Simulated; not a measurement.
## Single-point calculation, with input and output: SrCl2

- system: SrCl2 (3 atoms in the cell)
- method: DFT PBE, scalar-relativistic, plane waves, PAW, no spin polarisation

The structure derives from an entry of the Crystallography Open Database. It belongs to a series of runs on one base structure; here: strain -0.080 along x and y, +0.080 along z, atoms carried along. Figures and captions count atoms from 1; the log counts them from 0 in places.

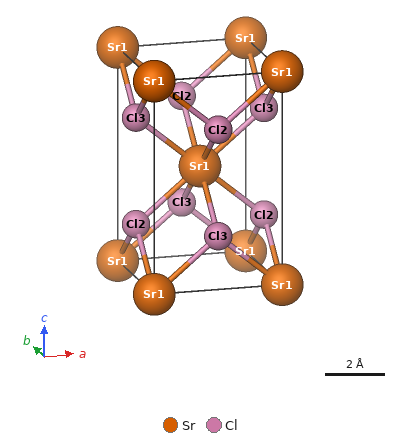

**Figure 1.** The structure as given in the input (ball-and-stick view of the cell 2 times as large as that of the calculation, set on its symmetry axes, seen slightly off an axis; atoms are numbered from 1 in the order of the input). An atom can appear more than once, as a periodic image.

Key numbers:

| quantity | value |
| --- | --- |
| outcome | converged |
| space group (tolerance 0.01 Å) | I4/mmm (139) |
| electrons treated | 24 |
| free energy | −5710.3429 eV |
| Fermi energy | 6.701 eV |
| gap on the k-point mesh | 4.21 eV |
| pressure | 5.47 GPa |
| largest force (length of the vector) | under 0.001 eV/Å |
| hardware | 1 thread of Arm Neoverse V2, 24 GiB of memory available, shared host |
| wall time | 2.2 s |
| peak memory | 0.33 GiB |

The input:
```yaml
crystal:
  lattice:
    - [0.0, 3.20666, 3.76434]
    - [3.20666, 0.0, 3.76434]
    - [3.20666, 3.20666, 0.0]
  atoms:
    - { symbol: Sr, position: [0.0, 0.0, 0.0] }
    - { symbol: Cl, position: [0.25, 0.25, 0.25] }
    - { symbol: Cl, position: [0.75, 0.75, 0.75] }
basis:
  ecutwfc: 420
kpoints:
  mp_grid: { grid: [6, 6, 6] }
hamiltonian:
  xc: pbe
scf:
  occupations: { method: gaussian, width: 0.05 }
output:
  forces: true
  stress: true
  eigenvalues: true
```

Command:
```bash
dft run input.yaml --threads 1 --pin off --max-ram 2560MiB --backend cpu --events-out ev --progress --plain --runs-dir out
```

What the program printed:
```
Engine: dft, aarch64-unknown-linux-gnu
Pseudopotentials: kind: paw
Pseudopotential: Sr, paw, valence charge 10, recommended cutoff 420 eV (normal), Sr.paw
Pseudopotential: Cl, paw, valence charge 7, recommended cutoff 420 eV (normal), Cl.paw
Functional definition: PBE
  parameter kappa = 0.804
  parameter beta = 0.06672455060314922
  exchange = pbe_x(kappa = kappa, mu = beta*pi^2/3)
  correlation = pbe_c(beta = beta)
Crystal: 3 atoms, lattice volume = 77.415 Å³
Basis set: ecut = 420 eV, 1533 PW (Γ), exchange–correlation on 72×72×64 points (8 copies of the dense FFT grid, shifted against one another)
Bands: 16, of which v1, the nominal top of the filled ones, is band 12 counted from 1 (11 counted from 0)
Symmetry: 16 space group operations
Space group: I4/mmm (ITA 139), of the structure as read, at distance tolerance 4.3e-5 Å
k-points: 30 of 216
Non-local potential: Sr, projectors of the file, l = 0: 3, l = 1: 2, l = 2: 2
Non-local potential: Cl, projectors of the file, l = 0: 2, l = 1: 2, l = 2: 2
PAW form: soft (Blöchl's): semilocal exchange-correlation on the pseudo side does not see the compensation charge
PAW one-centre angular grid: Sr, 110 points (default); XC on 64 Gauss nodes
PAW one-centre angular grid: Cl, 110 points (default); XC on 64 Gauss nodes
Initial density: superposition of atomic densities (neutral atoms: chi_scale 0, normalization atom), corrected by the library's trained network
Initial wavefunctions: pseudopotential atomic-orbital guess
Functional: x = pbe(κ = 0.804, μ = 0.2195149727645171), c = pbe(β = 0.06672455060314922)
SCF iter   1: F=—  HF=-5710.341267 eV  |F-HF|=—  |Δ(HF+E_count)|=         —  Δρ=5.22e-4  dr2=1.13e-4  ethr=1.77e-3  ⟨swp⟩=9.6  Hψ=3550  notcnv=0
preconditioner: auto → none  [insulator: Δε(μ)=4.211 eV  Ē_g=14.200 eV  σ=0.050 eV  W_gap=1.00  n_scr=14 (ndim 8)  ℏωp=19.8 eV  f_vac=0.076  D(μ)=0.00/eV (n_scr^D=0)  ε∞_Penn≈2.9]
SCF iter   2: F=—  HF=-5710.342755 eV  |F-HF|=—  |Δ(HF+E_count)|=   1.49e-3  Δρ=2.49e-4  dr2=1.90e-5  ethr=4.71e-7  ⟨swp⟩=3.3  Hψ=1421  notcnv=0
SCF iter   3: F=—  HF=-5710.342844 eV  |F-HF|=—  |Δ(HF+E_count)|=   8.89e-5  Δρ=7.89e-5  dr2=2.21e-6  ethr=7.92e-8  ⟨swp⟩=2.0  Hψ=815  notcnv=0
SCF iter   4: F=—  HF=-5710.342861 eV  |F-HF|=—  |Δ(HF+E_count)|=   1.70e-5  Δρ=1.48e-5  dr2=1.50e-7  ethr=9.21e-9  ⟨swp⟩=2.0  Hψ=810  notcnv=0
iter 5 did not close the SCF: its close was put off for the readings that it lacked (scf_convergence_deferred on its scf_iter line)
SCF iter   5: F=-5710.342861 eV  HF=-5710.342861 eV  |F-HF|=5.88e-8  |Δ(HF+E_count)|=   3.99e-7  Δρ=4.94e-6  dr2=1.60e-8  ethr=6.26e-10  ⟨swp⟩=2.1  Hψ=727  notcnv=0
SCF iter   6: F=-5710.342861 eV  HF=-5710.342861 eV  |F-HF|=4.68e-9  |Δ(HF+E_count)|=   6.70e-8  Δρ=1.34e-6  dr2=8.80e-10  ethr=6.66e-11  ⟨swp⟩=3.7  Hψ=2360  notcnv=0
SCF 1 converged in 6 iterations: F = -5710.342861 eV  dr2 = 8.80e-10
  greatest PAW one-centre occupation: 0.987 electrons in one spin orbital (limit 2), on the Sr atom at site 0 (counted from 0), in its partial waves of l = 0
SCF converged after 6 iterations
Free energy (F): -5710.342861 eV
Harris-Foulkes:  -5710.342861 eV  (|F-HF|=4.68e-9)
Internal energy: -5710.342861 eV  (E = F + TS)
E sigma→0 (E₀):  -5710.342861 eV
Fermi energy:    6.701083 eV
--- Per-component energies (eV) ---
  E_band       = -124.298137
  E_kinetic    = 572.229414
  E_local      = -1123.799322  (includes V_loc(G=0)·N_el)
  E_nonlocal   = 259.176770
  E_hartree    = 306.255186
  E_xc         = -390.393396
  E_vxc        = -409.825908  (∫ρ·V_xc dr)
  E_paw        = -4013.444299  (= ΣΔE_a)
  E_vpaw       = -34.590146  (= ΣTr[D̂ρ^β])
  E_aug_tail   = 0.000180  (compensation charges beyond the density's cutoff)
  E_ewald      = -1320.367394
  E_smearing   = -0.000000  (= −TS)
  E_closure    = 0.000000  (closes the sum)
  Σ components = -5710.342861   (vs F -5710.342861, Δ=0.00e0)
--- Forces (eV/Å), atoms counted from 1 ---
  atom   1  Sr     0.00000000     0.00000000    -0.00000000
  atom   2  Cl     0.00000000     0.00000000     0.00000000
  atom   3  Cl    -0.00000000     0.00000000     0.00000000
  max |Σ_I F_I| component: 5.20e-18 eV/Å
--- Stress (GPa, compression-positive) ---
        8.665696       0.000000       0.000000
        0.000000       8.665696       0.000000
        0.000000       0.000000      -0.912298
  P = ⅓ Tr σ = 5.4730 GPa (54.730 kbar)
--- Band table (eV; the first three rows and the last of 30) ---
  k-point 0: bands = ["-28.5773", "-10.6156", "-10.6156", "-10.5879", "-9.5328", "-8.3397", "1.5442", "1.5442", "1.9968", "2.9731", "4.2320", "4.2320", "8.8054", "10.5465", "10.6932", "12.6855"]
  k-point 1: bands = ["-28.5758", "-10.7688", "-10.6183", "-10.6056", "-9.2899", "-8.4215", "1.6923", "1.7273", "2.1109", "2.8419", "3.8797", "3.9877", "9.2484", "10.8131", "11.0439", "12.1564"]
  k-point 2: bands = ["-28.5728", "-10.9783", "-10.6236", "-10.6228", "-9.0058", "-8.4818", "2.0419", "2.0880", "2.3597", "2.6256", "3.2717", "3.4395", "10.0992", "10.7877", "11.4938", "12.4481"]
  k-point 29: bands = ["-28.5718", "-11.2454", "-10.6497", "-10.6497", "-8.5204", "-8.5008", "1.0417", "1.9741", "1.9741", "3.5788", "4.0429", "4.0429", "9.3776", "10.4433", "11.6000", "11.6000"]
```

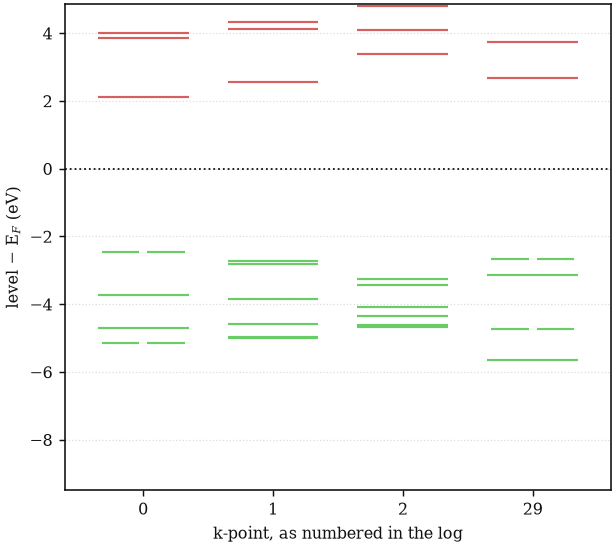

**Figure 2.** Kohn–Sham levels near the Fermi level (dotted) at the few k-points that the log prints; levels within 0.02 eV of each other stand side by side. Among these points the highest filled and lowest empty levels are 4.57 eV apart; the gap on the full mesh, 4.21 eV, has an edge at a point that isn't printed.
